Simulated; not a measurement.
**Mg4O: geometry relaxation (part 1 of 4)**

- system: Mg4O (slab, 15 atoms in the cell)
- method: DFT PBE+D3(BJ), scalar-relativistic, plane waves, PAW, no spin polarisation

The structure derives from an entry of the Crystallography Open Database. The input holds or restrains some coordinates. It belongs to a series of runs on one base structure; here: 1 O3 a cell, flat, over a bridge Mg-Mg site.

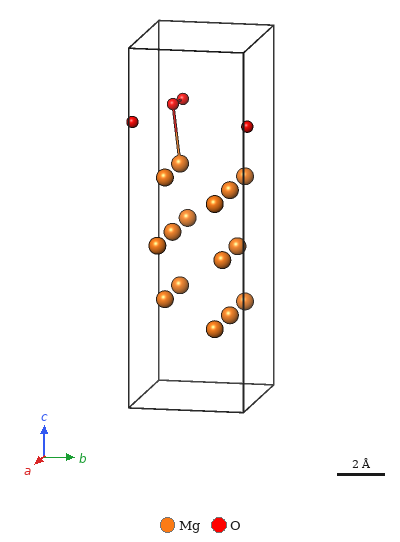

Fig. 1: The starting structure (ball-and-stick view of the cell of the calculation, with the vacuum cut short, seen slightly off an axis; bonded neighbours outside the cell are drawn too). An atom can appear more than once, as a periodic image.

## The input
```yaml
crystal:
  lattice:
    - [6.2975027379, 0.0, 0.0]
    - [0.0, 5.0545862331, 0.0]
    - [0.0, 0.0, 24.3627635767]
  atoms:
    - { symbol: Mg, position: [0.5, 0.75, 0.3283699723] }
    - { symbol: Mg, position: [0.0, 0.75, 0.3283699723] }
    - { symbol: Mg, position: [0.75, 0.25, 0.365679624] }
    - { symbol: Mg, position: [0.25, 0.25, 0.365679624] }
    - { symbol: Mg, position: [0.75, 0.75, 0.4402989275] }
    - { symbol: Mg, position: [0.25, 0.75, 0.4402989275] }
    - { symbol: Mg, position: [0.0, 0.25, 0.4745270527] }
    - { symbol: Mg, position: [0.5, 0.25, 0.4745270527] }
    - { symbol: Mg, position: [0.0, 0.75, 0.5538441384] }
    - { symbol: Mg, position: [0.5, 0.75, 0.5538441384] }
    - { symbol: Mg, position: [0.25, 0.25, 0.5848932408] }
    - { symbol: Mg, position: [0.75, 0.25, 0.5848932408] }
    - { symbol: O, position: [-0.125, 0.0, 0.689150707] }
    - { symbol: O, position: [0.0090110383, 0.2109969924, 0.689150707] }
    - { symbol: O, position: [0.202950547, 0.1754978316, 0.689150707] }
basis:
  ecutwfc: 420
kpoints:
  mp_grid: { grid: [3, 4, 1] }
hamiltonian:
  xc: pbe
  dispersion: d3bj
scf:
  occupations: { method: gaussian, width: 0.1 }
output:
  forces: true
  eigenvalues: true
  write_density: true
  write_potential: true
  elf: true
  volumetric_format: npy
relax:
  adjacent_minimum: "off"
  f_tol: 0.04
  max_steps: 100
  constraints: [{ sites: [0, 1, 2, 3, 4, 5] }]
efield:
  axis: 3
  dipole_correction: true
  ramp_width: 0.04
```

Launch command:
```bash
dft run input.yaml --threads 4 --pin off --max-ram 10240MiB --backend cpu --events-out ev --progress --plain --runs-dir out
```

## Log
```
Engine: dft, aarch64-unknown-linux-gnu
Pseudopotentials: kind: paw
Pseudopotential: Mg, paw, valence charge 10, recommended cutoff 420 eV (normal), Mg.paw
Pseudopotential: O, paw, valence charge 6, recommended cutoff 420 eV (normal), O.paw
Functional definition: PBE
  parameter kappa = 0.804
  parameter beta = 0.06672455060314922
  exchange = pbe_x(kappa = kappa, mu = beta*pi^2/3)
  correlation = pbe_c(beta = beta)
Crystal: 15 atoms, lattice volume = 775.498 Å³
Basis set: ecut = 420 eV, 15229 PW (Γ), exchange–correlation on 90×72×360 points (8 copies of the dense FFT grid, shifted against one another)
Bands: 84, of which v1, the nominal top of the filled ones, is band 69 counted from 1 (68 counted from 0)
Symmetry: 1 space group operations
Space group: P1 (ITA 1), of the structure as read, at distance tolerance 9.2e-5 Å
k-points: 7 of 12 (time reversal used)
Non-local potential: Mg, projectors of the file, l = 0: 3, l = 1: 2, l = 2: 1
Non-local potential: O, projectors of the file, l = 0: 2, l = 1: 2, l = 2: 1
PAW form: soft (Blöchl's): semilocal exchange-correlation on the pseudo side does not see the compensation charge
PAW one-centre angular grid: Mg, 110 points (default); XC on 64 Gauss nodes
PAW one-centre angular grid: O, 110 points (default); XC on 64 Gauss nodes
Initial density: superposition of atomic densities (neutral atoms: chi_scale 0, normalization atom), corrected by the library's trained network
Initial wavefunctions: pseudopotential atomic-orbital guess
Functional: x = pbe(κ = 0.804, μ = 0.2195149727645171), c = pbe(β = 0.06672455060314922)
SCF iter   1: F=—  HF=-24780.235074 eV  |F-HF|=—  |Δ(HF+E_count)|=         —  Δρ=5.53e-3  dr2=1.26e0  ethr=1.77e-3  p=-0.411 e·Å  D=-9.59e-2 V/Å  ΔV_dip=2.34 eV  dr2_dipole=6.10e-1  V_vac-E_F(+/−)=6.10/3.76 eV  ⟨swp⟩=15.1  Hψ=3484  notcnv=0  defer=4
efield: sawtooth ramp at fractional position 0.9888 (placed from the atoms, in the widest stretch of the axis that holds none; the zero of the levels goes with the place), width 0.0400; the density the first Hamiltonian is built on has a dipole p = -0.411 e·Å; the dipole correction subtracts the counter field D = -9.59e-2 V/Å, which shifts the + side's vacuum level by +2.34 eV against the − side's; the planar-averaged density in the ramp window peaks in size at 3.3e-5 e/Å³
preconditioner: auto → LDOS  [metal: Δε(μ)=0.008 eV  Ē_g=5.686 eV  σ=0.100 eV  W_gap=0.04  n_scr=108 (ndim 8)  ℏωp=8.0 eV  f_vac=0.550  D(μ)=13.50/eV (n_scr^D=80)  β→1.0]
SCF iter   2: F=—  HF=-24780.155950 eV  |F-HF|=—  |Δ(HF+E_count)|=   7.91e-2  Δρ=2.58e-3  dr2=8.03e-2  ethr=9.10e-4  p=-0.416 e·Å  D=-9.70e-2 V/Å  ΔV_dip=2.36 eV  dr2_dipole=1.00e-2  V_vac-E_F(+/−)=6.03/3.66 eV  ⟨swp⟩=2.0  Hψ=712  notcnv=0  defer=45
SCF iter   3: F=—  HF=-24780.204692 eV  |F-HF|=—  |Δ(HF+E_count)|=   4.87e-2  Δρ=8.81e-4  dr2=1.29e-2  ethr=5.82e-5  p=-0.415 e·Å  D=-9.69e-2 V/Å  ΔV_dip=2.36 eV  dr2_dipole=4.36e-3  V_vac-E_F(+/−)=6.03/3.66 eV  ⟨swp⟩=2.0  Hψ=734  notcnv=0  defer=45
SCF iter   4: F=—  HF=-24780.203441 eV  |F-HF|=—  |Δ(HF+E_count)|=   1.25e-3  Δρ=5.24e-4  dr2=2.52e-3  ethr=9.32e-6  p=-0.417 e·Å  D=-9.73e-2 V/Å  ΔV_dip=2.37 eV  dr2_dipole=6.96e-4  V_vac-E_F(+/−)=6.02/3.65 eV  ⟨swp⟩=2.0  Hψ=650  notcnv=0  defer=45
SCF iter   5: F=—  HF=-24780.204861 eV  |F-HF|=—  |Δ(HF+E_count)|=   1.42e-3  Δρ=4.12e-4  dr2=1.10e-3  ethr=1.83e-6  p=-0.418 e·Å  D=-9.75e-2 V/Å  ΔV_dip=2.38 eV  dr2_dipole=1.38e-10  V_vac-E_F(+/−)=6.03/3.65 eV  ⟨swp⟩=2.0  Hψ=558  notcnv=0  defer=45
SCF iter   6: F=—  HF=-24780.204942 eV  |F-HF|=—  |Δ(HF+E_count)|=   8.01e-5  Δρ=2.35e-4  dr2=3.24e-4  ethr=7.97e-7  p=-0.418 e·Å  D=-9.75e-2 V/Å  ΔV_dip=2.38 eV  dr2_dipole=8.91e-6  V_vac-E_F(+/−)=6.03/3.65 eV  ⟨swp⟩=2.0  Hψ=678  notcnv=0  defer=45
SCF iter   7: F=—  HF=-24780.205214 eV  |F-HF|=—  |Δ(HF+E_count)|=   2.73e-4  Δρ=1.10e-4  dr2=8.99e-5  ethr=2.35e-7  p=-0.418 e·Å  D=-9.76e-2 V/Å  ΔV_dip=2.38 eV  dr2_dipole=8.25e-6  V_vac-E_F(+/−)=6.03/3.65 eV  ⟨swp⟩=2.0  Hψ=681  notcnv=0  defer=45
SCF iter   8: F=-24780.205303 eV  HF=-24780.205282 eV  |F-HF|=2.17e-5  |Δ(HF+E_count)|=   6.71e-5  Δρ=5.08e-5  dr2=2.02e-5  ethr=2.90e-8  p=-0.418 e·Å  D=-9.76e-2 V/Å  ΔV_dip=2.38 eV  dr2_dipole=2.85e-7  V_vac-E_F(+/−)=6.03/3.65 eV  ⟨swp⟩=24.9  Hψ=5899  notcnv=0
SCF 1 converged in 8 iterations: F = -24780.205303 eV  dr2 = 2.02e-5
  greatest PAW one-centre occupation: 1.000 electrons in one spin orbital (limit 2), on the Mg atom at site 7 (counted from 0), in its partial waves of l = 0
relax step   1: F+E_penalty+E_count = -24780.20530318 eV  Δ(F+E_penalty+E_count) = +0.000e0 eV  max|allowed force component| = 4.108e0 eV/Å  Δτ_max = 0.0000 Å  (8 SCF iters, dr2 threshold 4.00e-5 eV, accepted)
Initial density: handed on by an earlier stage of this run
Initial wavefunctions: those handed on with the density
SCF iter   1: F=—  HF=-24781.136289 eV  |F-HF|=—  |Δ(HF+E_count)|=         —  Δρ=1.81e-2  dr2=6.75e0  ethr=3.10e-3  p=-0.418 e·Å  D=-9.76e-2 V/Å  ΔV_dip=2.38 eV  dr2_dipole=2.24e0  V_vac-E_F(+/−)=6.10/3.72 eV  ⟨swp⟩=4.3  Hψ=1360  notcnv=0  defer=6
efield: sawtooth ramp at fractional position 0.9888 (handed on by an earlier solve), width 0.0400; the density the first Hamiltonian is built on has a dipole p = -0.418 e·Å; the dipole correction subtracts the counter field D = -9.76e-2 V/Å, which shifts the + side's vacuum level by +2.38 eV against the − side's; the planar-averaged density in the ramp window peaks in size at 1.4e-6 e/Å³
preconditioner: auto → LDOS  [metal: Δε(μ)=0.057 eV  Ē_g=5.632 eV  σ=0.100 eV  W_gap=0.31  n_scr=108 (ndim 8)  ℏωp=8.0 eV  f_vac=0.551  D(μ)=10.26/eV (n_scr^D=42)  β→1.0]
SCF iter   2: F=—  HF=-24780.780151 eV  |F-HF|=—  |Δ(HF+E_count)|=   3.56e-1  Δρ=8.28e-3  dr2=1.50e0  ethr=3.10e-3  p=-0.475 e·Å  D=-1.11e-1 V/Å  ΔV_dip=2.70 eV  dr2_dipole=5.38e-1  V_vac-E_F(+/−)=6.34/3.64 eV  ⟨swp⟩=2.0  Hψ=860  notcnv=0  defer=46
SCF iter   3: F=—  HF=-24780.897394 eV  |F-HF|=—  |Δ(HF+E_count)|=   1.17e-1  Δρ=1.43e-3  dr2=5.27e-2  ethr=1.09e-3  p=-0.451 e·Å  D=-1.05e-1 V/Å  ΔV_dip=2.57 eV  dr2_dipole=1.84e-2  V_vac-E_F(+/−)=6.23/3.67 eV  ⟨swp⟩=2.0  Hψ=582  notcnv=0  defer=50
SCF iter   4: F=—  HF=-24780.897404 eV  |F-HF|=—  |Δ(HF+E_count)|=   1.01e-5  Δρ=3.23e-4  dr2=1.18e-3  ethr=3.82e-5  p=-0.456 e·Å  D=-1.06e-1 V/Å  ΔV_dip=2.59 eV  dr2_dipole=1.56e-4  V_vac-E_F(+/−)=6.24/3.65 eV  ⟨swp⟩=2.0  Hψ=674  notcnv=0  defer=47
SCF iter   5: F=—  HF=-24780.897475 eV  |F-HF|=—  |Δ(HF+E_count)|=   7.15e-5  Δρ=1.96e-4  dr2=4.91e-4  ethr=8.52e-7  p=-0.456 e·Å  D=-1.06e-1 V/Å  ΔV_dip=2.59 eV  dr2_dipole=9.70e-5  V_vac-E_F(+/−)=6.23/3.64 eV  ⟨swp⟩=2.0  Hψ=694  notcnv=0  defer=47
SCF iter   6: F=—  HF=-24780.897493 eV  |F-HF|=—  |Δ(HF+E_count)|=   1.78e-5  Δρ=1.35e-4  dr2=1.16e-4  ethr=3.56e-7  p=-0.456 e·Å  D=-1.06e-1 V/Å  ΔV_dip=2.59 eV  dr2_dipole=2.44e-6  V_vac-E_F(+/−)=6.23/3.64 eV  ⟨swp⟩=2.0  Hψ=612  notcnv=0  defer=47
SCF iter   7: F=-24780.897552 eV  HF=-24780.897543 eV  |F-HF|=9.35e-6  |Δ(HF+E_count)|=   4.96e-5  Δρ=8.82e-5  dr2=5.81e-5  ethr=7.25e-8  p=-0.456 e·Å  D=-1.06e-1 V/Å  ΔV_dip=2.59 eV  dr2_dipole=6.79e-7  V_vac-E_F(+/−)=6.23/3.64 eV  ⟨swp⟩=22.9  Hψ=5034  notcnv=0
SCF 2 converged in 7 iterations: F = -24780.897552 eV  dr2 = 5.81e-5
  greatest PAW one-centre occupation: 1.000 electrons in one spin orbital (limit 2), on the Mg atom at site 5 (counted from 0), in its partial waves of l = 0
relax step   2: F+E_penalty+E_count = -24780.89755227 eV  Δ(F+E_penalty+E_count) = -6.922e-1 eV  max|allowed force component| = 1.839e0 eV/Å  Δτ_max = 0.1950 Å  (7 SCF iters, dr2 threshold 1.00e-4 eV, accepted)
[... from here on the SCF iterations and repeated set-up lines of each step are left out, up to the last step ...]
SCF 3 converged in 8 iterations: F = -24781.432040 eV  dr2 = 1.25e-5
relax step   3: F+E_penalty+E_count = -24781.43203958 eV  Δ(F+E_penalty+E_count) = -5.345e-1 eV  max|allowed force component| = 1.316e0 eV/Å  Δτ_max = 0.1949 Å  (8 SCF iters, dr2 threshold 1.00e-4 eV, accepted)
SCF 4 converged in 8 iterations: F = -24781.869115 eV  dr2 = 1.34e-5
relax step   4: F+E_penalty+E_count = -24781.86911488 eV  Δ(F+E_penalty+E_count) = -4.371e-1 eV  max|allowed force component| = 1.350e0 eV/Å  Δτ_max = 0.1917 Å  (8 SCF iters, dr2 threshold 1.00e-4 eV, accepted)
SCF 5 converged in 9 iterations: F = -24782.199996 eV  dr2 = 1.94e-5
relax step   5: F+E_penalty+E_count = -24782.19999590 eV  Δ(F+E_penalty+E_count) = -3.309e-1 eV  max|allowed force component| = 6.127e-1 eV/Å  Δτ_max = 0.1948 Å  (9 SCF iters, dr2 threshold 1.00e-4 eV, accepted)
SCF 6 converged in 8 iterations: F = -24782.414092 eV  dr2 = 4.87e-5
relax step   6: F+E_penalty+E_count = -24782.41409200 eV  Δ(F+E_penalty+E_count) = -2.141e-1 eV  max|allowed force component| = 7.026e-1 eV/Å  Δτ_max = 0.1949 Å  (8 SCF iters, dr2 threshold 7.73e-5 eV, accepted)
SCF 7 converged in 7 iterations: F = -24782.650073 eV  dr2 = 1.37e-5
relax step   7: F+E_penalty+E_count = -24782.65007339 eV  Δ(F+E_penalty+E_count) = -2.360e-1 eV  max|allowed force component| = 8.828e-1 eV/Å  Δτ_max = 0.1944 Å  (7 SCF iters, dr2 threshold 1.00e-4 eV, accepted)
SCF 8 converged in 6 iterations: F = -24782.921516 eV  dr2 = 6.25e-6
relax step   8: F+E_penalty+E_count = -24782.92151644 eV  Δ(F+E_penalty+E_count) = -2.714e-1 eV  max|allowed force component| = 9.519e-1 eV/Å  Δτ_max = 0.1950 Å  (6 SCF iters, dr2 threshold 1.00e-4 eV, accepted)
SCF 9 converged in 5 iterations: F = -24783.072152 eV  dr2 = 2.08e-5
relax step   9: F+E_penalty+E_count = -24783.07215228 eV  Δ(F+E_penalty+E_count) = -1.506e-1 eV  max|allowed force component| = 5.386e-1 eV/Å  Δτ_max = 0.1948 Å  (5 SCF iters, dr2 threshold 1.00e-4 eV, accepted)
SCF 10 converged in 7 iterations: F = -24783.256546 eV  dr2 = 2.01e-6
relax step  10: F+E_penalty+E_count = -24783.25654608 eV  Δ(F+E_penalty+E_count) = -1.844e-1 eV  max|allowed force component| = 6.912e-1 eV/Å  Δτ_max = 0.1947 Å  (7 SCF iters, dr2 threshold 9.29e-5 eV, accepted)
SCF 11 converged in 9 iterations: F = -24783.559331 eV  dr2 = 4.87e-6
relax step  11: F+E_penalty+E_count = -24783.55933070 eV  Δ(F+E_penalty+E_count) = -3.028e-1 eV  max|allowed force component| = 1.151e0 eV/Å  Δτ_max = 0.1949 Å  (9 SCF iters, dr2 threshold 1.00e-4 eV, accepted)
SCF 12 converged in 10 iterations: F = -24783.977012 eV  dr2 = 8.40e-7
relax step  12: F+E_penalty+E_count = -24783.97701169 eV  Δ(F+E_penalty+E_count) = -4.177e-1 eV  max|allowed force component| = 1.468e0 eV/Å  Δτ_max = 0.1951 Å  (10 SCF iters, dr2 threshold 1.00e-4 eV, accepted)
SCF 13 converged in 9 iterations: F = -24784.489487 eV  dr2 = 4.24e-5
relax step  13: F+E_penalty+E_count = -24784.48948742 eV  Δ(F+E_penalty+E_count) = -5.125e-1 eV  max|allowed force component| = 1.811e0 eV/Å  Δτ_max = 0.1926 Å  (9 SCF iters, dr2 threshold 1.00e-4 eV, accepted)
SCF 14 converged in 8 iterations: F = -24785.150934 eV  dr2 = 6.49e-5
relax step  14: F+E_penalty+E_count = -24785.15093431 eV  Δ(F+E_penalty+E_count) = -6.614e-1 eV  max|allowed force component| = 1.634e0 eV/Å  Δτ_max = 0.1972 Å  (8 SCF iters, dr2 threshold 1.00e-4 eV, accepted)
SCF 15 converged in 6 iterations: F = -24785.766243 eV  dr2 = 3.67e-5
relax step  15: F+E_penalty+E_count = -24785.76624302 eV  Δ(F+E_penalty+E_count) = -6.153e-1 eV  max|allowed force component| = 1.247e0 eV/Å  Δτ_max = 0.2000 Å  (6 SCF iters, dr2 threshold 1.00e-4 eV, accepted)
SCF 16 converged in 8 iterations: F = -24786.064479 eV  dr2 = 2.61e-5
relax step  16: F+E_penalty+E_count = -24786.06447870 eV  Δ(F+E_penalty+E_count) = -2.982e-1 eV  max|allowed force component| = 1.456e0 eV/Å  Δτ_max = 0.1948 Å  (8 SCF iters, dr2 threshold 1.00e-4 eV, accepted)
SCF 17 converged in 6 iterations: F = -24786.367353 eV  dr2 = 3.01e-5
relax step  17: F+E_penalty+E_count = -24786.36735335 eV  Δ(F+E_penalty+E_count) = -3.029e-1 eV  max|allowed force component| = 8.510e-1 eV/Å  Δτ_max = 0.1920 Å  (6 SCF iters, dr2 threshold 1.00e-4 eV, accepted)
SCF 18 converged in 5 iterations: F = -24786.779378 eV  dr2 = 1.80e-5
relax step  18: F+E_penalty+E_count = -24786.77937794 eV  Δ(F+E_penalty+E_count) = -4.120e-1 eV  max|allowed force component| = 8.150e-1 eV/Å  Δτ_max = 0.1950 Å  (5 SCF iters, dr2 threshold 1.00e-4 eV, accepted)
SCF 19 converged in 5 iterations: F = -24787.126210 eV  dr2 = 2.68e-5
relax step  19: F+E_penalty+E_count = -24787.12621038 eV  Δ(F+E_penalty+E_count) = -3.468e-1 eV  max|allowed force component| = 6.443e-1 eV/Å  Δτ_max = 0.1950 Å  (5 SCF iters, dr2 threshold 1.00e-4 eV, accepted)
SCF 20 converged in 5 iterations: F = -24787.358788 eV  dr2 = 9.25e-5
relax step  20: F+E_penalty+E_count = -24787.35878770 eV  Δ(F+E_penalty+E_count) = -2.326e-1 eV  max|allowed force component| = 5.875e-1 eV/Å  Δτ_max = 0.1997 Å  (5 SCF iters, dr2 threshold 1.00e-4 eV, accepted)
SCF 21 converged in 5 iterations: F = -24787.607454 eV  dr2 = 8.10e-5
relax step  21: F+E_penalty+E_count = -24787.60745438 eV  Δ(F+E_penalty+E_count) = -2.487e-1 eV  max|allowed force component| = 6.722e-1 eV/Å  Δτ_max = 0.1961 Å  (5 SCF iters, dr2 threshold 1.00e-4 eV, accepted)
SCF 22 converged in 6 iterations: F = -24787.797516 eV  dr2 = 2.25e-5
relax step  22: F+E_penalty+E_count = -24787.79751609 eV  Δ(F+E_penalty+E_count) = -1.901e-1 eV  max|allowed force component| = 3.674e-1 eV/Å  Δτ_max = 0.1950 Å  (6 SCF iters, dr2 threshold 1.00e-4 eV, accepted)
SCF 23 converged in 6 iterations: F = -24787.871564 eV  dr2 = 1.38e-5
relax step  23: F+E_penalty+E_count = -24787.87156418 eV  Δ(F+E_penalty+E_count) = -7.405e-2 eV  max|allowed force component| = 1.872e-1 eV/Å  Δτ_max = 0.2000 Å  (6 SCF iters, dr2 threshold 4.03e-5 eV, accepted)
SCF 24 converged in 7 iterations: F = -24787.908295 eV  dr2 = 1.42e-6
relax step  24: F+E_penalty+E_count = -24787.90829520 eV  Δ(F+E_penalty+E_count) = -3.673e-2 eV  max|allowed force component| = 1.997e-1 eV/Å  Δτ_max = 0.1949 Å  (7 SCF iters, dr2 threshold 9.11e-6 eV, accepted)
SCF 25 converged in 6 iterations: F = -24787.939106 eV  dr2 = 5.22e-6
relax step  25: F+E_penalty+E_count = -24787.93910626 eV  Δ(F+E_penalty+E_count) = -3.081e-2 eV  max|allowed force component| = 3.978e-1 eV/Å  Δτ_max = 0.1931 Å  (6 SCF iters, dr2 threshold 1.04e-5 eV, accepted)
SCF 26 converged in 6 iterations: F = -24788.017844 eV  dr2 = 4.51e-6
relax step  26: F+E_penalty+E_count = -24788.01784375 eV  Δ(F+E_penalty+E_count) = -7.874e-2 eV  max|allowed force component| = 9.184e-1 eV/Å  Δτ_max = 0.1949 Å  (6 SCF iters, dr2 threshold 1.00e-4 eV, accepted)
SCF 27 converged in 6 iterations: F = -24788.366778 eV  dr2 = 5.27e-5
relax step  27: F+E_penalty+E_count = -24788.36677845 eV  Δ(F+E_penalty+E_count) = -3.489e-1 eV  max|allowed force component| = 2.334e0 eV/Å  Δτ_max = 0.1946 Å  (6 SCF iters, dr2 threshold 1.00e-4 eV, accepted)
SCF 28 converged in 10 iterations: F = -24789.626960 eV  dr2 = 4.81e-5
relax step  28: F+E_penalty+E_count = -24789.62695996 eV  Δ(F+E_penalty+E_count) = -1.260e0 eV  max|allowed force component| = 2.510e0 eV/Å  Δτ_max = 0.1944 Å  (10 SCF iters, dr2 threshold 1.00e-4 eV, accepted)
SCF 29 converged in 9 iterations: F = -24790.871441 eV  dr2 = 6.94e-5
relax step  29: F+E_penalty+E_count = -24790.87144086 eV  Δ(F+E_penalty+E_count) = -1.244e0 eV  max|allowed force component| = 2.386e0 eV/Å  Δτ_max = 0.1950 Å  (9 SCF iters, dr2 threshold 1.00e-4 eV, accepted)
SCF 30 converged in 5 iterations: F = -24791.875410 eV  dr2 = 2.45e-5
relax step  30: F+E_penalty+E_count = -24791.87541049 eV  Δ(F+E_penalty+E_count) = -1.004e0 eV  max|allowed force component| = 2.054e0 eV/Å  Δτ_max = 0.1965 Å  (5 SCF iters, dr2 threshold 1.00e-4 eV, accepted)
SCF 31 converged in 5 iterations: F = -24792.573757 eV  dr2 = 5.94e-5
relax step  31: F+E_penalty+E_count = -24792.57375711 eV  Δ(F+E_penalty+E_count) = -6.983e-1 eV  max|allowed force component| = 1.106e0 eV/Å  Δτ_max = 0.1931 Å  (5 SCF iters, dr2 threshold 1.00e-4 eV, accepted)
SCF 32 converged in 6 iterations: F = -24792.949228 eV  dr2 = 4.49e-5
relax step  32: F+E_penalty+E_count = -24792.94922783 eV  Δ(F+E_penalty+E_count) = -3.755e-1 eV  max|allowed force component| = 5.787e-1 eV/Å  Δτ_max = 0.2000 Å  (6 SCF iters, dr2 threshold 1.00e-4 eV, accepted)
SCF 33 converged in 6 iterations: F = -24793.164519 eV  dr2 = 2.18e-5
relax step  33: F+E_penalty+E_count = -24793.16451900 eV  Δ(F+E_penalty+E_count) = -2.153e-1 eV  max|allowed force component| = 3.309e-1 eV/Å  Δτ_max = 0.2000 Å  (6 SCF iters, dr2 threshold 9.17e-5 eV, accepted)
SCF 34 converged in 6 iterations: F = -24793.248515 eV  dr2 = 2.66e-5
relax step  34: F+E_penalty+E_count = -24793.24851478 eV  Δ(F+E_penalty+E_count) = -8.400e-2 eV  max|allowed force component| = 1.831e-1 eV/Å  Δτ_max = 0.2000 Å  (6 SCF iters, dr2 threshold 3.00e-5 eV, accepted)
SCF 35 converged in 6 iterations: F = -24793.260349 eV  dr2 = 3.32e-6
relax step  35: F+E_penalty+E_count = -24793.26034852 eV  Δ(F+E_penalty+E_count) = -1.183e-2 eV  max|allowed force component| = 7.316e-2 eV/Å  Δτ_max = 0.0768 Å  (6 SCF iters, dr2 threshold 1.03e-5 eV, accepted)
```

The PBE+D3(BJ) relaxation behind this (15 atoms in its input) took 9.6 min of wall time on 4 threads of Arm Neoverse V1, with a peak memory of 1.6 GiB. The host was shared, and the program was a development build.
